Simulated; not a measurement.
**GeHBr+ (doublet): from Hartree-Fock to the top rungs, cc-pVDZ**

Aim: climb from Hartree-Fock through coupled cluster and multireference methods for GeHBr+ (doublet) at one geometry and basis, and see what each rung misses.

The runs use an electronic-structure code, Gaussian basis; cc-pVDZ, core rule «outside noble gas», up to 28 orbitals frozen.

To be run: UHF; CCSD(T) on ROHF; CCSD(T) on UHF; BCCD(T) on ROHF; CISD; CCSDT(Q) on ROHF; CCSDT(Q) on UHF; CCSDTQ on ROHF; CCSDTQ on UHF; CASSCF and MRCISD+Q, 11 electrons in 9 orbitals; CASSCF and NEVPT2, 11 electrons in 9 orbitals.

6 further runs of the same task are left out: 2 for a known fault of the program, 4 set aside as unsound or not needed.

**1. The system**

The geometry is a PBE0/def2-TZVP stationary point (not a proven minimum) of the parent state, kept for this charge and spin. No spin-orbit coupling is included. The filled d shell of Ge, Br may be among the frozen orbitals whatever the setting's name suggests; the logs give the count.

3 atoms, charge 1, spin multiplicity 2.

Atoms are counted from 1 here; the program's logs count them from 0.

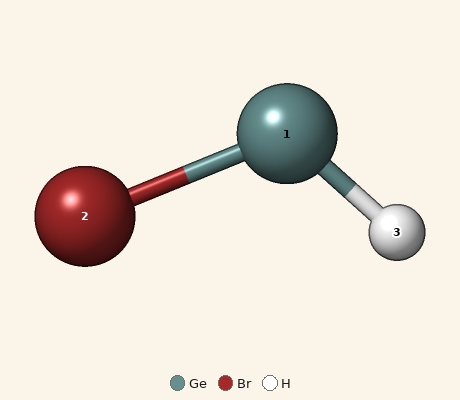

The structure; germanium teal, bromine red, hydrogen white; atoms are numbered from 1 in the order of the file.

In the tables R marks a restricted open-shell determinant and U an unrestricted one; 'valence' is the active space of 11 electrons in 9 orbitals; energies count from the table's Hartree-Fock row.

**2. UHF**

in.yaml

```yaml
crystal:
  periodic: [false, false, false]
  atoms:
    - {symbol: Ge, position_ang: [0.000000, -0.482260, 0.527082]}
    - {symbol: Br, position_ang: [0.000000, -0.416051, -1.771802]}
    - {symbol: H, position_ang: [0.000000, 0.898312, 1.244719]}
basis:
  gaussian: {orbitals: cc-pVDZ}
total_charge: 1
magnetization: {spin_polarized: true, initial_magnetization: 1}
hamiltonian: {xc: hf}
output: {orbitals: {seedname: orbitals}}
```

The run is started by

```sh
> dft run in.yaml --threads 1 --pin off --events-out ev --progress --plain --max-ram 4096MiB --backend cpu
```

What it wrote:

```text
Functional definition: HF
  name "HF"
  cite "Fock, Z. Phys. 61, 126 (1930) doi:10.1007/BF01340294"
  parent pbe
  exchange = exact_x
  correlation = 0
686 factors; integrals over basis functions are off by at most 1.2e-3 eV
mean field evaluation 1: about -126476.3564 eV, gradient 1.7e1 eV
mean field evaluation 2: about -126476.3591 eV, gradient 1.7e1 eV
mean field evaluation 4: about -126478.7448 eV, gradient 1.8e0 eV
mean field evaluation 8: about -126478.8226 eV, gradient 7.2e-2 eV
mean field evaluation 16: about -126469.7128 eV, gradient 4.9e0 eV
mean field evaluation 32: about -126476.3157 eV, gradient 1.4e0 eV
mean field -126478.82286523 eV, -4648.0110098719 hartree, gradient 1.0e-5 eV, S^2 0.771211; 0 other end points of the search recorded, 0 dependent functions left out
reference -126478.82286523 eV, -4648.0110098719 hartree; 34, 33 occupied and 25, 26 virtual orbitals, 686 factors
Total energy: -126478.82286523 eV, -4648.0110098719 hartree
```

Run time: 1.7 s. Hardware: 1 thread of AMD EPYC 7R13, shared host.

From the report: ⟨S²⟩ of the determinant 0.771 (pure doublet: 0.75).

**3. CCSD(T) on ROHF**

in.yaml: that of step 2 with these lines changed.

```diff
@@ -9,4 +9,4 @@
 total_charge: 1
-magnetization: {spin_polarized: true, initial_magnetization: 1}
-hamiltonian: {xc: hf}
-output: {orbitals: {seedname: orbitals}}
+magnetization: {spin_polarized: false, initial_magnetization: 1}
+correlation: {method: ccsd_t, electrons: outside_noble_gas}
+output: {forces: true}
```

The command is unchanged.

What it wrote (excerpt; [...] marks lines left out):

```text
Functional definition: HF
  name "HF"
  cite "Fock, Z. Phys. 61, 126 (1930) doi:10.1007/BF01340294"
  parent pbe
[...]
686 factors; integrals over basis functions are off by at most 1.2e-3 eV
[...]
mean field -126478.70950268 eV, -4648.0068438751 hartree, gradient 1.6e-6 eV, S^2 0.750000; 7 other end points of the search recorded, 0 dependent functions left out
[...]
determinant -126478.70950268 eV, -4648.0068438751 hartree, with singles and doubles -126484.17224290 eV, -4648.2075958754 hartree
determinant -126476.45471054 eV, -4647.9239817922 hartree, with singles and doubles -126481.80369091 eV, -4648.1205531950 hartree
determinant -126475.88991007 eV, -4647.9032257577 hartree, with singles and doubles -126481.71245368 eV, -4648.1172002889 hartree
28 core orbitals not correlated: weight in the atoms' cores, before any rotation towards them, 1.000 or more for the frozen orbitals, at most 0.000 for the correlated occupied ones
reference -126478.70950268 eV, -4648.0068438751 hartree; 6, 5 occupied and 25, 26 virtual orbitals, 686 factors
second order -4.71665352 eV of doubles, -0.04977696 eV of singles
cycle   1  -5.46376601 eV  change   -1.0e-3 eV  update   3.0e-3
[...]
cycle  11  -5.46598489 eV  change   -7.0e-7 eV  update   7.5e-7
perturbative correction -0.18481905 eV, -0.0067919749 hartree
[...]
Total energy: -126484.36030662 eV, -4648.2145070896 hartree
Atom 0 at     0.000000    -0.482260     0.527082 Å, force    -0.000000    -0.272888    -1.127924 eV/Å
Atom 1 at     0.000000    -0.416051    -1.771802 Å, force    -0.000000    -0.023633     0.981507 eV/Å
Atom 2 at     0.000000     0.898312     1.244719 Å, force     0.000000     0.296521     0.146417 eV/Å
Dipole moment:    -0.000000     0.071369     0.822341 e Å
```

Run time: 15 s. Hardware: 1 thread of AMD EPYC 7R13, shared host.

From the report: correlation -5.6508 eV; T1 0.038; largest double amplitude 0.05.

**4. CCSD(T) on UHF**

in.yaml: that of step 3 with these lines changed.

```diff
@@ -9,3 +9,3 @@
 total_charge: 1
-magnetization: {spin_polarized: false, initial_magnetization: 1}
+magnetization: {spin_polarized: true, initial_magnetization: 1}
 correlation: {method: ccsd_t, electrons: outside_noble_gas}
```

The command is unchanged.

What it wrote (excerpt; [...] marks lines left out):

```text
Functional definition: HF
  name "HF"
  cite "Fock, Z. Phys. 61, 126 (1930) doi:10.1007/BF01340294"
  parent pbe
[...]
686 factors; integrals over basis functions are off by at most 1.2e-3 eV
[...]
mean field -126478.82286523 eV, -4648.0110098719 hartree, gradient 1.7e-6 eV, S^2 0.771211; 11 other end points of the search recorded, 0 dependent functions left out
determinant -126478.82286523 eV, -4648.0110098719 hartree, with singles and doubles -126484.18050173 eV, -4648.2078993817 hartree
determinant -126476.55515430 eV, -4647.9276730323 hartree, with singles and doubles -126481.80810575 eV, -4648.1207154376 hartree
determinant -126476.39352288 eV, -4647.9217331873 hartree, with singles and doubles -126481.63361550 eV, -4648.1143030391 hartree
determinant -126476.37049794 eV, -4647.9208870363 hartree, with singles and doubles -126481.77357332 eV, -4648.1194463942 hartree
determinant -126475.35434687 eV, -4647.8835441733 hartree, with singles and doubles -126480.25165817 eV, -4648.0635170441 hartree
28 core orbitals not correlated: weight in the atoms' cores, before any rotation towards them, 0.999 or more for the frozen orbitals, at most 0.000 for the correlated occupied ones
reference -126478.82286523 eV, -4648.0110098719 hartree; 6, 5 occupied and 25, 26 virtual orbitals, 686 factors
second order -4.66892910 eV of doubles, -0.00000000 eV of singles
cycle   1  -5.35821751 eV  change   -5.8e-4 eV  update   2.4e-3
[...]
cycle  11  -5.35964990 eV  change   -3.5e-7 eV  update   6.1e-7
perturbative correction -0.18052565 eV, -0.0066341954 hartree
[...]
Total energy: -126484.36304079 eV, -4648.2146075684 hartree
Atom 0 at     0.000000    -0.482260     0.527082 Å, force    -0.000000    -0.270167    -1.136520 eV/Å
Atom 1 at     0.000000    -0.416051    -1.771802 Å, force    -0.000000    -0.024982     0.988924 eV/Å
Atom 2 at     0.000000     0.898312     1.244719 Å, force     0.000000     0.295149     0.147595 eV/Å
Dipole moment:     0.000000     0.070753     0.824741 e Å
```

Run time: 31 s. Hardware: 1 thread of AMD EPYC 7R13, shared host.

From the report: ⟨S²⟩ of the determinant 0.771 (pure doublet: 0.75); correlation -5.5402 eV; T1 0.030; largest double amplitude 0.05.

**5. BCCD(T) on ROHF**

in.yaml: that of step 4 with these lines changed.

```diff
@@ -9,4 +9,3 @@
 total_charge: 1
-magnetization: {spin_polarized: true, initial_magnetization: 1}
-correlation: {method: ccsd_t, electrons: outside_noble_gas}
-output: {forces: true}
+magnetization: {spin_polarized: false, initial_magnetization: 1}
+correlation: {method: bccd_t, electrons: outside_noble_gas}
```

Launched as before.

What it wrote (excerpt; [...] marks lines left out):

```text
Functional definition: HF
  name "HF"
  cite "Fock, Z. Phys. 61, 126 (1930) doi:10.1007/BF01340294"
  parent pbe
[...]
686 factors; integrals over basis functions are off by at most 1.2e-3 eV
[...]
mean field -126478.70950268 eV, -4648.0068438751 hartree, gradient 1.6e-6 eV, S^2 0.750000; 7 other end points of the search recorded, 0 dependent functions left out
[...]
determinant -126478.70950268 eV, -4648.0068438751 hartree, with singles and doubles -126484.17224290 eV, -4648.2075958754 hartree
determinant -126476.45471054 eV, -4647.9239817922 hartree, with singles and doubles -126481.80369091 eV, -4648.1205531950 hartree
determinant -126475.88991007 eV, -4647.9032257577 hartree, with singles and doubles -126481.71245368 eV, -4648.1172002889 hartree
28 core orbitals not correlated: weight in the atoms' cores, before any rotation towards them, 1.000 or more for the frozen orbitals, at most 0.000 for the correlated occupied ones
reference -126478.70950268 eV, -4648.0068438751 hartree; 6, 5 occupied and 25, 26 virtual orbitals, 686 factors
second order -4.71665352 eV of doubles, -0.04977696 eV of singles
cycle   1  -5.44812903 eV  change    1.5e-2 eV  update   2.1e-2
[...]
cycle  11  -5.44554974 eV  change   -1.8e-6 eV  update   1.1e-5
perturbative correction -0.20433359 eV, -0.0075091211 hartree
Total energy: -126484.35938602 eV, -4648.2144732580 hartree
```

It took 11 s on 1 thread of AMD EPYC 7R13, shared host.

From the report: correlation -5.6499 eV; largest double amplitude 0.05.

**6. CISD**

in.yaml: that of step 5 with these lines changed.

```diff
@@ -10,2 +10,2 @@
 magnetization: {spin_polarized: false, initial_magnetization: 1}
-correlation: {method: bccd_t, electrons: outside_noble_gas}
+correlation: {active_space: {ras: {orbitals: [5, 1, 25], electrons: 11, max_holes: 2, max_particles: 2}, fixed_orbitals: true}}
```

Launched as before.

What it wrote:

```text
Functional definition: HF
  name "HF"
  cite "Fock, Z. Phys. 61, 126 (1930) doi:10.1007/BF01340294"
  parent pbe
  exchange = exact_x
  correlation = 0
686 factors; integrals over basis functions are off by at most 1.2e-3 eV
mean field evaluation 1: about -126476.3186 eV, gradient 2.2e1 eV
mean field evaluation 2: about -126476.3214 eV, gradient 2.2e1 eV
mean field evaluation 4: about -126478.5609 eV, gradient 2.3e0 eV
mean field evaluation 8: about -126478.7093 eV, gradient 1.2e-1 eV
mean field evaluation 16: about -126478.1764 eV, gradient 6.6e0 eV
mean field evaluation 32: about -126478.3256 eV, gradient 4.7e0 eV
mean field -126478.70950268 eV, -4648.0068438751 hartree, gradient 1.6e-6 eV, S^2 0.750000; 6 other end points of the search recorded, 0 dependent functions left out
reference -126478.70950268 eV, -4648.0068438751 hartree; 34, 33 occupied and 25, 26 virtual orbitals, 686 factors
state -126483.76793174 eV, -4648.1927377142 hartree
Total energy: -126483.76793174 eV, -4648.1927377142 hartree
```

Wall time 4.5 s (1 thread of AMD EPYC 7R13, shared host).

From the report: 21,528 determinants.

**7. CCSDT(Q) on ROHF**

in.yaml: that of step 6 with these lines changed.

```diff
@@ -10,2 +10,2 @@
 magnetization: {spin_polarized: false, initial_magnetization: 1}
-correlation: {active_space: {ras: {orbitals: [5, 1, 25], electrons: 11, max_holes: 2, max_particles: 2}, fixed_orbitals: true}}
+correlation: {method: ccsdt_q, electrons: outside_noble_gas}
```

Same command.

What it wrote (excerpt; [...] marks lines left out):

```text
Functional definition: HF
  name "HF"
  cite "Fock, Z. Phys. 61, 126 (1930) doi:10.1007/BF01340294"
  parent pbe
[...]
1150 factors; integrals over basis functions are off by at most 1.6e-7 eV
[...]
mean field -126478.70963464 eV, -4648.0068487246 hartree, gradient 2.6e-6 eV, S^2 0.750000; 7 other end points of the search recorded, 0 dependent functions left out
[...]
determinant -126478.70963464 eV, -4648.0068487246 hartree, with singles and doubles -126484.17237385 eV, -4648.2076006876 hartree
determinant -126476.45484813 eV, -4647.9239868487 hartree, with singles and doubles -126481.80383465 eV, -4648.1205584775 hartree
determinant -126475.89004627 eV, -4647.9032307631 hartree, with singles and doubles -126481.71258849 eV, -4648.1172052430 hartree
28 core orbitals not correlated: weight in the atoms' cores, before any rotation towards them, 1.000 or more for the frozen orbitals, at most 0.000 for the correlated occupied ones
reference -126478.70963464 eV, -4648.0068487246 hartree; 6, 5 occupied and 25, 26 virtual orbitals, 1150 factors
second order -4.71666334 eV of doubles, -0.04977736 eV of singles
cycle   1  -5.19041440 eV  change   -4.2e-1 eV  update   9.5e-2
[...]
cycle  20  -5.68394253 eV  change   -2.0e-7 eV  update   1.3e-6
perturbative correction -0.01213558 eV, -0.0004459742 hartree
Total energy: -126484.40571275 eV, -4648.2161757340 hartree
```

Run time: 23 s. Hardware: 1 thread of AMD EPYC 7R13, shared host; peak memory 0.37 GiB.

From the report: correlation -5.6961 eV; T1 0.042; largest double amplitude 0.06.

**8. CCSDT(Q) on UHF**

in.yaml: that of step 7 with these lines changed.

```diff
@@ -9,3 +9,3 @@
 total_charge: 1
-magnetization: {spin_polarized: false, initial_magnetization: 1}
+magnetization: {spin_polarized: true, initial_magnetization: 1}
 correlation: {method: ccsdt_q, electrons: outside_noble_gas}
```

The command is unchanged.

What it wrote (excerpt; [...] marks lines left out):

```text
Functional definition: HF
  name "HF"
  cite "Fock, Z. Phys. 61, 126 (1930) doi:10.1007/BF01340294"
  parent pbe
[...]
1150 factors; integrals over basis functions are off by at most 1.6e-7 eV
[...]
mean field -126478.82299848 eV, -4648.0110147689 hartree, gradient 2.4e-6 eV, S^2 0.771211; 11 other end points of the search recorded, 0 dependent functions left out
determinant -126478.82299848 eV, -4648.0110147689 hartree, with singles and doubles -126484.18063251 eV, -4648.2079041878 hartree
determinant -126476.55529243 eV, -4647.9276781086 hartree, with singles and doubles -126481.80824898 eV, -4648.1207207011 hartree
determinant -126476.39366709 eV, -4647.9217384868 hartree, with singles and doubles -126481.63374908 eV, -4648.1143079483 hartree
determinant -126476.37063257 eV, -4647.9208919838 hartree, with singles and doubles -126481.77371429 eV, -4648.1194515746 hartree
determinant -126475.35450292 eV, -4647.8835499080 hartree, with singles and doubles -126480.25181517 eV, -4648.0635228136 hartree
28 core orbitals not correlated: weight in the atoms' cores, before any rotation towards them, 0.999 or more for the frozen orbitals, at most 0.000 for the correlated occupied ones
reference -126478.82299848 eV, -4648.0110147689 hartree; 6, 5 occupied and 25, 26 virtual orbitals, 1150 factors
second order -4.66893700 eV of doubles, -0.00000000 eV of singles
cycle   1  -5.09586708 eV  change   -4.3e-1 eV  update   9.2e-2
[...]
cycle  20  -5.57407429 eV  change   -1.8e-7 eV  update   1.2e-6
perturbative correction -0.01783501 eV, -0.0006554243 hartree
Total energy: -126484.41490778 eV, -4648.2165136452 hartree
```

Run time: 47 s. Hardware: 1 thread of AMD EPYC 7R13, shared host; peak memory 0.31 GiB.

From the report: ⟨S²⟩ of the determinant 0.771 (pure doublet: 0.75); correlation -5.5919 eV; T1 0.033; largest double amplitude 0.06.

(Continued in part 2 of 2.)
